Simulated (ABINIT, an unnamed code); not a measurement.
# Ca2H6Os (Fm-3m): Bethe-Salpeter spectra with ABINIT, part 2 of 2

Aim: the absorption spectrum of Ca2H6Os (Fm-3m) with electron-hole interaction, and what each part of the kernel does.

ABINIT 10.8.3.22 (patched build) and the unnamed code; PBEsol and many-body steps on it, plane waves. Known limits of the many-body steps: not at the basis limit; no spin polarisation; d states lean on the start; no spin-orbit coupling; coarse k mesh; bindings not settled in the k mesh.

So far. Step 5 (Excitons): The lowest state lies at 2.767 eV, 1.061 eV under the direct gap. Step 6 (Triplet (no exchange term)): The lowest triplet lies at 2.748 eV; without spin-orbit coupling triplets are dark, so no spectrum is read.

## 7. Beyond Tamm-Dancoff

Level of this step: Bethe-Salpeter equation on PBEsol with a scissors shift, plane waves, norm-conserving pseudopotentials (ABINIT).

File run.abi:

```
acell 3*1.0 Angstrom
rprim 
  -0.000000000000 3.614821300000 3.614821300000
  3.614821300000 -0.000000000000 3.614821300000
  3.614821300000 3.614821300000 -0.000000000000
ntypat 3
znucl 20 1 76
natom 9
typat 1 1 2 2 2 2 2 2 3
xred 
  0.250000000000 0.250000000000 0.250000000000
  0.750000000000 0.750000000000 0.750000000000
  0.762819760000 0.237180240000 0.237180240000
  0.237180240000 0.762819760000 0.762819760000
  0.237180240000 0.762819760000 0.237180240000
  0.762819760000 0.237180240000 0.762819760000
  0.237180240000 0.237180240000 0.762819760000
  0.762819760000 0.762819760000 0.237180240000
  0.000000000000 0.000000000000 0.000000000000
pp_dirpath "pseudos"
pseudos "Ca.upf, H.upf, Os.upf"
ecut 33
ngkpt 2 2 2
nshiftk 1
shiftk 0 0 0
kptopt 1
chksymbreak 0
istwfk *1
occopt 1
irdwfk 1
optdriver 99
bs_calctype 1
mbpt_sciss 1.224 eV
bs_loband 16
nband 26
bs_exchange_term 1
bs_coulomb_term 11
bs_coupling 1
bs_algorithm 1
bs_freq_mesh 0 8 0.05 eV
zcut 0.15 eV
ecuteps 3.6
ecutwfn 16.5
inclvkb 2
irdscr 1
indata_prefix "in"
outdata_prefix "out"
tmpdata_prefix "tmp"
```

Command:

```
abinit run.abi > log
```

Numbers of over 12 decimals in the logs are rounded to 6 here.

The log of the run:

```text
.Version 10.8.3.22 of ABINIT. v10.8.2 released Aug 2026.

 Symmetries : space group Fm -3 m (#225); Bravais cF (face-center cubic)
[... echo of the input left out ...]
== DATASET  1 ==================================================================
-   mpi_nproc: 1, omp_nthreads: -1 (-1 if OMP is not activated)

--- !DatasetInfo
iteration_state: {dtset: 1, }
dimensions: {natom: 9, nkpt: 3, mband: 26, nsppol: 1, nspinor: 1, nspden: 1, mpw: 2085, }
cutoff_energies: {ecut:  16.5, pawecutdg:  -1.0, }
electrons: {nelect:   4.20000000E+01, charge:   0.00000000E+00, occopt:   1.00000000E+00, tsmear:   1.00000000E-02, }

 Exciton: Calculation of dielectric properties by solving the Bethe-Salpeter equation
 in frequency domain and reciprocal space on a transitions basis set.
 Based on a program developed by L. Reining, V. Olevano, F. Sottile,
 S. Albrecht, and G. Onida. Incorporated in ABINIT by M. Giantomassi.

.Using double precision arithmetic ; gwpc =  8

[... cell and pseudopotentials left out ...]
--------------------------------------------------------------------------------

 ==== K-mesh for the wavefunctions ====
 Number of points in the irreducible wedge :     3
[... list of points left out ...]
 Together with 48 symmetry operations and time-reversal symmetry
 yields     8 points in the full Brillouin Zone.

 ==== Q-mesh for the screening function ====
 Number of points in the irreducible wedge :     3
[... list of points left out ...]
 Together with 48 symmetry operations and time-reversal symmetry
 yields     8 points in the full Brillouin Zone.

 vcoul_init : cutoff-mode = AUXILIARY_FUNCTION
 q-points for optical limit:   1
     1)      0.000010    0.000020    0.000030
 setmesh: FFT mesh size selected  =    25x   25x   25
[...]
q = (  0.000000  0.000000  1.255380) [r.l.u.]
 q = ( -0.000000  1.087191  1.087191) [r.l.u.]
 q = (  1.087191  0.000000  1.087191) [r.l.u.]
 q = (  1.087191  1.087191  0.000000) [r.l.u.]
 Number of electrons calculated from density =   41.9867; Expected =   42.0000
 average of density, n =  0.065861
 r_s =    1.5361
 omega_plasma =   24.7553 [eV]

. Writing resonant excitonic Hamiltonian on file out_BSR; file size=   0.00 [Gb].
. Writing coupling excitonic Hamiltonian on file out_BSC; file size=   0.00 [Gb].
. Direct diagonalization of the full excitonic Hamiltonian, Matrix size= 480
. Using LAPACK sequential version to solve FHv = ev with H positive definite.
 First excitonic eigenvalue:    2.77 [eV].
 Last  excitonic eigenvalue:    9.30 [eV].

 GW  direct gap       3.83  0.00 [eV]
 EXC direct gap       2.77  0.00 [eV]
 EXC binding energy   1.06  0.00 [eV]

 Excitonic eigenvalues up to the GW energy gap [eV]
241 (  2.77  0.00)
242 (  2.86  0.00)
243 (  2.86  0.00)
[...]
247 (  3.83  0.00)
248 (  3.83  0.00)

 Macroscopic dielectric function:
 omega [eV] <KS_RPA_nlf>  <GW_RPA_nlf>  <BSE>
   0.0000   3.3583   0.0000   2.8940   0.0000   3.0414  -0.0000
   0.0500   3.3586   0.0015   2.8941   0.0007   3.0415   0.0011
   0.1000   3.3593   0.0030   2.8945   0.0015   3.0421   0.0021
[...]
0.4000   3.3743   0.0121   2.9020   0.0060   3.0528   0.0087
   0.4500   3.3786   0.0137   2.9041   0.0068   3.0559   0.0098

 Writing KS-RPA macroscopic dielectric function without local fields to file: out_RPA_NLF_MDF
 Writing GW-RPA macroscopic dielectric function without local fields to file: out_GW_NLF_MDF
 Writing EXC Macroscopic dielectric function to file: out_EXC_MDF

== END DATASET(S) ==============================================================
================================================================================

 -outvars: echo values of variables after computation  --------
           etotal      0.0000000000E+00
            nband          26
             nkpt           3
          spgroup         225
 [... the other variables as echoed above ...]

 Calculation completed.
```

This step gave:

```yaml
direct_gap_of_the_transition_levels: 3.828 eV
transitions_in_the_window: 240
lowest_state: 2.77 eV
binding_of_the_lowest_state_below_the_direct_gap: 1.058 eV
coulomb_term_of_one_mesh_cell: 0.9497 eV
```

The binding is 1.1 times the screened Coulomb term of one mesh cell (0.95 eV), so it is not shown settled.

The lowest state lies at 2.770 eV, 1.058 eV under the direct gap.

The ε₂ has structure finer than the step of the table below, so its rows give means over 0.5 eV, whole bins alone (the curve runs from 0 to 7.95 eV). Peaks (eV: height): BSE 4.00: 2.82, 4.90: 10.0, 5.95: 11.3, 7.35: 3.13; no electron-hole interaction 4.80: 3.31, 5.65: 11.0, 6.90: 14.0, 7.75: 3.85; Kohn-Sham, no shift 3.55: 3.34, 4.40: 11.1, 5.65: 14.1, 6.85: 4.16.

Mean over the three Cartesian directions of q; broadening 0.15 eV; transition window only. Limits: finite bands, cutoff and mesh; no spin polarisation; d states lean on the start; no spin-orbit coupling; coarse k mesh; exciton not shown settled in the k mesh. ε₂ against photon energy; means over each step:

```tsv
photon energy (eV)	BSE	no electron-hole interaction	Kohn-Sham, no shift
0.5	0.0110	0.00758	0.0154
1.0	0.0233	0.0159	0.0333
1.5	0.0389	0.0257	0.0574
2.0	0.0612	0.0384	0.0957
2.5	0.0983	0.0564	0.172
3.0	0.176	0.0847	0.437
3.5	0.487	0.137	2.19
4.0	1.97	0.272	2.57
4.5	2.51	1.26	7.24
5.0	6.88	2.15	3.88
5.5	4.29	6.68	8.56
6.0	9.81	4.25	4.77
6.5	3.24	4.78	3.10
7.0	2.21	9.30	2.56
7.5	1.91	2.72	0.458
```

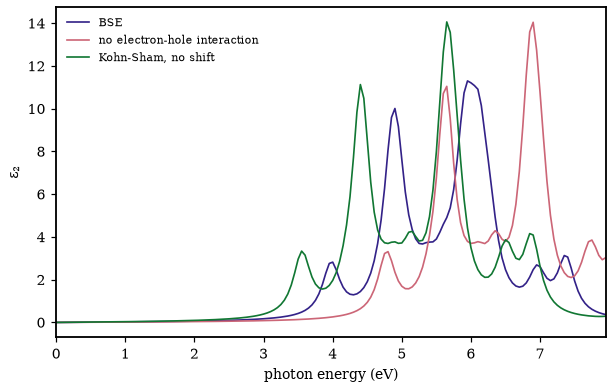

ε₂, plotted against photon energy.

## 8. RPA with local fields (no direct term)

run.abi: that of step 7 with these lines changed.

```diff
@@ -33,9 +33,9 @@
 mbpt_sciss 1.224 eV
-bs_loband 16
-nband 26
+bs_loband 14
+nband 31
 bs_exchange_term 1
-bs_coulomb_term 11
-bs_coupling 1
-bs_algorithm 1
-bs_freq_mesh 0 8 0.05 eV
+bs_coulomb_term 0
+bs_coupling 0
+bs_algorithm 2
+bs_freq_mesh 0 10 0.1 eV
 zcut 0.15 eV
@@ -45,2 +45,4 @@
 irdscr 1
+bs_haydock_niter 300
+bs_haydock_tol -0.02 0
 indata_prefix "in"
```

Command:

```
abinit run.abi > log
```

The log of the run:

```text
.Version 10.8.3.22 of ABINIT. v10.8.2 released Aug 2026.

 Symmetries : space group Fm -3 m (#225); Bravais cF (face-center cubic)
[... echo of the input left out ...]
== DATASET  1 ==================================================================
-   mpi_nproc: 1, omp_nthreads: -1 (-1 if OMP is not activated)

--- !DatasetInfo
iteration_state: {dtset: 1, }
dimensions: {natom: 9, nkpt: 3, mband: 31, nsppol: 1, nspinor: 1, nspden: 1, mpw: 2085, }
cutoff_energies: {ecut:  16.5, pawecutdg:  -1.0, }
[...]
0.1000   4.3878   0.0035   3.7800   0.0018   3.6130   0.0015
   0.2000   4.3913   0.0071   3.7818   0.0037   3.6145   0.0030
[...]
0.8000   4.4639   0.0299   3.8191   0.0152   3.6452   0.0124
   0.9000   4.4852   0.0342   3.8299   0.0172   3.6540   0.0141

== END DATASET(S) ==============================================================
================================================================================

 -outvars: echo values of variables after computation  --------
           etotal      0.0000000000E+00
            nband          31
             nkpt           3
          spgroup         225
 [... the other variables as echoed above ...]

 Calculation completed.
```

Numbers from this step:

```yaml
direct_gap_of_the_transition_levels: 3.828 eV
transitions_in_the_window: 640
```

The ε₂ has structure finer than the step of the table below, so its rows give means over 0.5 eV, whole bins alone (the curve runs from 0 to 10 eV). Peaks (eV: height): BSE 5.70: 6.94, 7.10: 14.4, 8.30: 13.8, 9.60: 6.30; no electron-hole interaction 4.80: 3.35, 5.60: 10.8, 6.90: 14.3, 8.20: 11.0, 9.30: 5.66; Kohn-Sham, no shift 4.40: 11.2, 5.70: 13.8, 7.00: 10.9, 8.10: 5.67.

Mean over the three Cartesian directions of q; broadening 0.15 eV; transition window only. Limits: finite bands, cutoff and mesh; no spin polarisation; d states lean on the start; no spin-orbit coupling; coarse k mesh. The ε₂ by photon energy; means over each step:

```tsv
photon energy (eV)	BSE	no electron-hole interaction	Kohn-Sham, no shift
0.5	0.00766	0.00933	0.0182
1.0	0.0159	0.0194	0.0390
1.5	0.0253	0.0312	0.0664
2.0	0.0370	0.0461	0.109
2.5	0.0525	0.0667	0.191
3.0	0.0753	0.0983	0.472
3.5	0.114	0.155	2.19
4.0	0.204	0.297	2.75
4.5	0.793	1.31	7.18
5.0	1.42	2.20	3.98
5.5	3.37	6.56	8.59
6.0	3.73	4.49	5.29
6.5	2.72	5.06	4.88
7.0	9.09	9.33	9.61
7.5	5.90	3.58	4.63
8.0	8.10	7.75	4.26
8.5	9.58	7.88	2.86
9.0	3.47	3.25	2.04
9.5	5.64	4.14	0.953
```

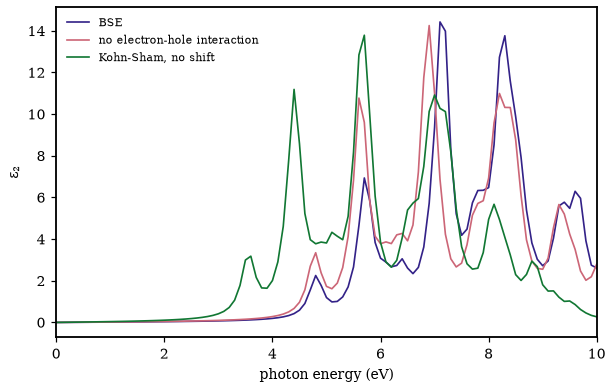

ε₂, plotted against photon energy.

## 9. Dielectric constant by perturbation theory

This step: unnamed code; DFT, PBEsol, linear response to an electric field, plane waves, PAW.

ε∞ sets how strongly the crystal screens. Perturbation theory gives it with local fields and without a sum over empty bands.

File input.yaml:

```yaml
crystal:
  lattice:
    - [0.0, 3.6148213, 3.6148213]
    - [3.6148213, 0.0, 3.6148213]
    - [3.6148213, 3.6148213, 0.0]
  atoms:
    - { symbol: Ca, position: [0.25, 0.25, 0.25] }
    - { symbol: Ca, position: [0.75, 0.75, 0.75] }
    - { symbol: H, position: [0.76281976, 0.23718024, 0.23718024] }
    - { symbol: H, position: [0.23718024, 0.76281976, 0.76281976] }
    - { symbol: H, position: [0.23718024, 0.76281976, 0.23718024] }
    - { symbol: H, position: [0.76281976, 0.23718024, 0.76281976] }
    - { symbol: H, position: [0.23718024, 0.23718024, 0.76281976] }
    - { symbol: H, position: [0.76281976, 0.76281976, 0.23718024] }
    - { symbol: Os, position: [0.0, 0.0, 0.0] }
kpoints:
  mp_grid: { grid: [6, 6, 6] }
hamiltonian:
  xc: pbesol
scf:
  occupations: { method: fixed }
dielectric: {}
```

Command:

```
dft run input.yaml --threads 1 --pin off --max-ram 1382MiB --backend cpu --events-out ev --progress --plain --runs-dir out
```

The log of the run:

```text
Engine: dft, aarch64-unknown-linux-gnu
Pseudopotentials: kind: paw
Pseudopotential: Ca, paw, valence charge 10, recommended cutoff 420 eV (normal), Ca.paw
Pseudopotential: H, paw, valence charge 1, recommended cutoff 420 eV (normal), H.paw
Pseudopotential: Os, paw, valence charge 16, recommended cutoff 420 eV (normal), Os.paw
Functional definition: PBEsol
  exchange = pbesol_x
  correlation = pbesol_c
[...]
site 5:
[...]
site 6:
[...]
site 7:
[...]
-0.00000    0.00000   -0.81496
    site 8:
        -3.05880    0.00000   -0.00000
         0.00000   -3.05880   -0.00000
         0.00000    0.00000   -3.05880
  Z* charge neutrality: 2.233e-4 e pre-enforcement
  solved inside a basis spanned on kpoints, on 6×6×6 k-points, its susceptibility summed on 10×10×10: ε∞ is read to err by 1.2e-2, Z* by 1.7e-2 e (field_mesh: kpoints solves on kpoints); Z* is corrected for what the basis lacks
[key lines of the parts left out:]
SCF converged after 9 iterations
Free energy (F): -14938.095053 eV
Fermi energy:    6.793951 eV
```

Elapsed: 1.7 min, on 1 thread; peak memory 0.62 GiB.

The field response gives a mean ε∞ of 4.68, which the model screening below takes as its input.

## 10. Model screening

This step: ABINIT 10.8.3.22 (patched build); Bethe-Salpeter equation on PBEsol with a scissors shift, plane waves, norm-conserving pseudopotentials.

run.abi: that of step 8 with these lines changed.

```diff
@@ -36,3 +36,3 @@
 bs_exchange_term 1
-bs_coulomb_term 0
+bs_coulomb_term 21
 bs_coupling 0
@@ -44,3 +44,4 @@
 inclvkb 2
-irdscr 1
+mdf_epsinf 4.68
+irdden 1
 bs_haydock_niter 300
```

Command:

```
abinit run.abi > log
```

The log of the run:

```text
.Version 10.8.3.22 of ABINIT. v10.8.2 released Aug 2026.

 Symmetries : space group Fm -3 m (#225); Bravais cF (face-center cubic)
[... echo of the input left out ...]
== DATASET  1 ==================================================================
-   mpi_nproc: 1, omp_nthreads: -1 (-1 if OMP is not activated)

--- !DatasetInfo
iteration_state: {dtset: 1, }
dimensions: {natom: 9, nkpt: 3, mband: 31, nsppol: 1, nspinor: 1, nspden: 1, mpw: 2085, }
cutoff_energies: {ecut:  16.5, pawecutdg:  -1.0, }
[...]
0.1000   4.3878   0.0035   3.7800   0.0018   4.1480   0.0027
   0.2000   4.3913   0.0071   3.7818   0.0037   4.1507   0.0054
[...]
0.8000   4.4639   0.0299   3.8191   0.0152   4.2059   0.0226
   0.9000   4.4852   0.0342   3.8299   0.0172   4.2220   0.0258

== END DATASET(S) ==============================================================
================================================================================

 -outvars: echo values of variables after computation  --------
           etotal      0.0000000000E+00
            nband          31
             nkpt           3
          spgroup         225
 [... the other variables as echoed above ...]

 Calculation completed.
```

This step gave:

| Quantity | Value |
| --- | --- |
| direct gap of the transition levels | 3.828 eV |
| transitions in the window | 640 |
| Coulomb term of one mesh cell | 0.9595 eV |

The ε₂ has structure finer than the step of the table below, so its rows give means over 0.5 eV, whole bins alone (the curve runs from 0 to 10 eV). Peaks (eV: height): BSE 4.90: 10.3, 6.10: 13.5, 7.30: 11.7, 8.50: 4.98; no electron-hole interaction 4.80: 3.35, 5.60: 10.8, 6.90: 14.3, 8.20: 11.0, 9.30: 5.66; Kohn-Sham, no shift 4.40: 11.2, 5.70: 13.8, 7.00: 10.9, 8.10: 5.67.

Mean over the three Cartesian directions of q; broadening 0.15 eV; transition window only. Limits: finite bands, cutoff and mesh; no spin polarisation; d states lean on the start; no spin-orbit coupling; coarse k mesh; exciton not shown settled in the k mesh. Table of ε₂ by photon energy; means over each step:

```tsv
photon energy (eV)	BSE	no electron-hole interaction	Kohn-Sham, no shift
0.5	0.0138	0.00933	0.0182
1.0	0.0292	0.0194	0.0390
1.5	0.0481	0.0312	0.0664
2.0	0.0743	0.0461	0.109
2.5	0.116	0.0667	0.191
3.0	0.198	0.0983	0.472
3.5	0.504	0.155	2.19
4.0	1.95	0.297	2.75
4.5	2.72	1.31	7.18
5.0	6.92	2.20	3.98
5.5	4.57	6.56	8.59
6.0	10.8	4.49	5.29
6.5	4.62	5.06	4.88
7.0	6.97	9.33	9.61
7.5	9.10	3.58	4.63
8.0	3.29	7.75	4.26
8.5	3.85	7.88	2.86
9.0	2.22	3.25	2.04
9.5	1.48	4.14	0.953
```

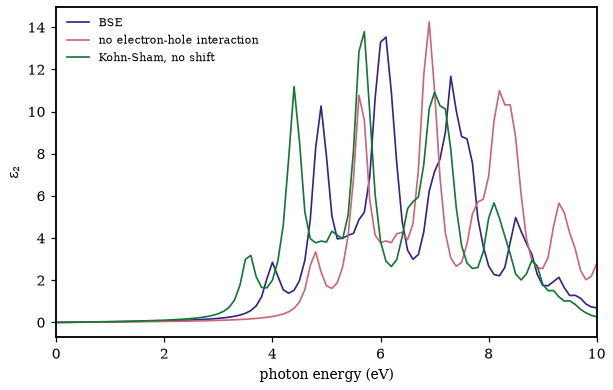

ε₂, plotted against photon energy.

## 11. The runs together

```tsv
run	mesh	transitions	broadening (eV)	direct gap (eV)	lowest state (eV)	binding (eV)	mesh cell's term (eV)	tallest peak (eV)	height
excitons	2×2×2	640	0.15	3.828	2.767	1.061	0.950	6.00	12.3
triplet (no exchange term)	2×2×2	240	0.15	3.828	2.748	1.080	0.950	-	-
beyond Tamm-Dancoff	2×2×2	240	0.15	3.828	2.770	1.058	0.950	5.95	11.3
RPA with local fields (no direct term)	2×2×2	640	0.15	3.828	-	-	-	7.10	14.4
model screening	2×2×2	640	0.15	3.828	-	-	0.959	6.10	13.5
```

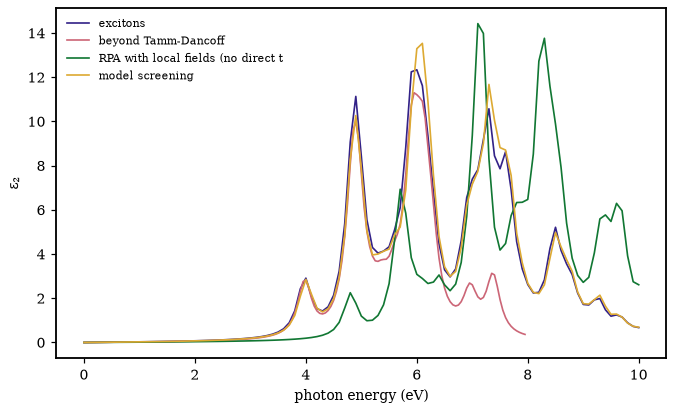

The spectra of the runs.

## 12. Results

| Item | Value |
| --- | --- |
| excitons | lowest state 2.767 eV (not settled in the k mesh) |
| triplet (no exchange term) | lowest state 2.748 eV (not settled in the k mesh) |
| beyond Tamm-Dancoff | lowest state 2.770 eV (not settled in the k mesh) |
| RPA with local fields (no direct term) | tallest peak 7.1 eV |
| model screening | tallest peak 6.1 eV |

What this shows: On the 2×2×2 mesh the lowest exciton lies at 2.767 eV, 1.061 eV below the direct gap; one cell of the mesh carries a screened Coulomb term of 0.95 eV, so this binding is not shown settled. That state is dark or weak; the first strong one lies at 3.957 eV. Bindings below are those of the lowest state. Triplet (no exchange term), against «excitons (2×2×2)»: the lowest state moves by −0.018 eV (keys changed: bs_loband, nband, bs_exchange_term and bs_freq_mesh). Triplets are dark. Beyond Tamm-Dancoff, against «excitons (2×2×2)»: the lowest state stays within 0.01 eV (keys changed: bs_loband, nband, bs_coupling and bs_freq_mesh). RPA with local fields (no direct term), against «excitons (2×2×2)»: the tallest peak goes from 6.00 eV to 7.10 eV (keys changed: bs_coulomb_term, bs_algorithm, bs_haydock_niter and bs_haydock_tol). Model screening, against «excitons (2×2×2)»: the tallest peak goes from 6.00 eV to 6.10 eV (keys changed: bs_coulomb_term, bs_algorithm, irdscr, mdf_epsinf, irdden, bs_haydock_niter and bs_haydock_tol). For «beyond Tamm-Dancoff» the program prints the energy to 0.01 eV alone, so further digits and smaller shifts mean nothing. A rigid shift treats all transitions alike. In the G0W0 table the openings from the upper filled bands to the empty bands at the same k run from +1.22 to +1.98 eV (median +1.98), where the shift is +1.22 eV, so peaks stand off by such differences. Lines within a few meV of each other can be one level split by numerical noise, or distinct levels. Screening is static and electronic alone, and only transitions inside the band window count. The 2×2×2 mesh is coarse for this cell, which bears on the long-range parts of exchange and screening. The runs have no spin polarisation. For a closed low-spin shell that is the natural state; where a d or f shell is open it is a constraint, and the gap is then not the crystal's own. With d states at the gap, one-shot GW leans hard on its start. The many-body steps are scalar-relativistic: spin-orbit coupling is not in them.

[Paths, hosts, dates, memory and timing lines, banners, echoed tables and standing remarks are left out of the program output.]

[Logs are printed without paths, hosts, clocks, repeated set-up lines and the standing remarks that a program may print on its own settings, such as how far it seeks lower states.]

[Runs of the session that timed out or met a known fault of the program may be left out.]

[Hosts, paths, dates, database ids (printed as entryN), source tags and the programs' standing remarks are cut or masked in the printed files.]

[G0W0 gaps are taken among the corrected bands and points alone; a level outside them can change the order at an edge.]

[Where the unnamed code stands beside ABINIT at settings called matched, ABINIT's density can come from a denser mesh and the files from another edition; pairs whose starting gaps differed by over 0.03 eV were left out, so agreement reads better than it is.]
